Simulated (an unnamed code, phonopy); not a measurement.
# InAs: free energy at 300 K against volume, fitted and tested on a withheld row

The database entry behind the starting cell differs from later determinations by our own check (about 0.4 % short), so it need not match the best structure at ambient conditions.

System: InAs, 1 In and 1 As in the cell, space group F-43m. From the study “Grüneisen parameters and expansion of InAs (F-43m)”.

Method: DFT PBEsol, scalar-relativistic, plane waves, PAW (unnamed code). Settings shared by all rows: cutoff 420 eV. This functional closes the gap of a crystal that is a semiconductor, so the runs use smearing; on a Γ-centred mesh partly filled states at the band edge can then soften the optical modes and make the results hang on the k-mesh, which was not tested here.

The table, with one value held back:

```
volume (Å³/atom)  free energy at 300 K (meV/atom)
          27.341                             6.77
          27.764                                ?
          28.186                             0.54
          28.609                             0.75
          29.032                             2.94
          29.596                             8.66
```

Q: Choose a law, fit it, and give the withheld free energy at 300 K (volume = 27.764 Å³/atom).

**Law.** Energy against volume follows the Birch–Murnaghan form, which is a polynomial in the Eulerian strain: second order (which fixes B′ at 4), a parabola in t = (V/28.609)^(−2/3) − 1. In symbols, E = c0 + c1 t + c2 t², with free energy at 300 K in meV/atom.

**Fit.** Least squares on 5 rows gives c0 = 0.74578, c1 = -122.329 and c2 = 10379.8.

```
volume (Å³/atom)           t  computed    fit  computed − fit
          27.341    0.030684      6.77  6.765           0.005
          28.186   0.0099801      0.54  0.559          -0.019
          28.609           0      0.75  0.746           0.004
          29.032  -0.0097372      2.94  2.921           0.019
          29.596   -0.022358      8.66  8.670          -0.010
```

The slope vanishes at t = 0.005893, so the minimum lies at V = 28.609 × (1 + t)^(−3/2) = 28.36 Å³/atom. There B = V d²E/dV² = (4/9)(1 + t)² (d²E/dt²) / V = 52.7 GPa.

**Prediction.** At volume = 27.764 Å³/atom, t = 0.020189, so the law predicts 2.507 meV/atom. The computed value is 2.48 meV/atom, 0.027 below the prediction. The row lies between fitted rows, so this is an interpolation. The miss is 2.1 times the rms residual of the fit, 0.013.

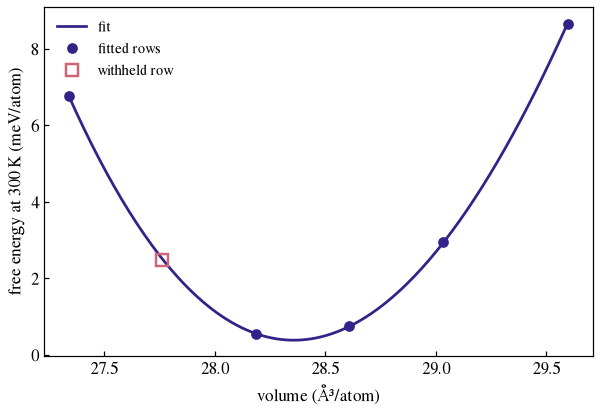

The rows, the fitted law and the withheld row.

Measured cost of this study's runs, whether or not they are used above (unnamed code, PBEsol, InAs, 2 atoms, cutoff 420 eV), all on 4 threads of Arm Neoverse V1, shared host:

| run | k-mesh | q-mesh | runs | wall time |
| --- | --- | --- | --- | --- |
| SCF | 6×6×6 | – | 1 | 0.63 s |
| cell relaxation | 12×12×12 | – | 2 | 6.2 to 9.3 s each |
| DFPT phonons | 12×12×12 | 4×4×4 | 6 | 6.3 to 6.6 min each |
| SCF | 12×12×12 | – | 5 | 1.6 to 2.8 s each |

[Logs are printed without paths, hosts, clocks, repeated set-up lines and the standing remarks that a program may print on its own settings, such as how far it seeks lower states.]

[Hosts, paths, dates, database ids (printed as entryN), source tags and the programs' standing remarks are cut or masked in the printed files.]

[A step with changed settings may run another functional than the one named; its input shows which.]
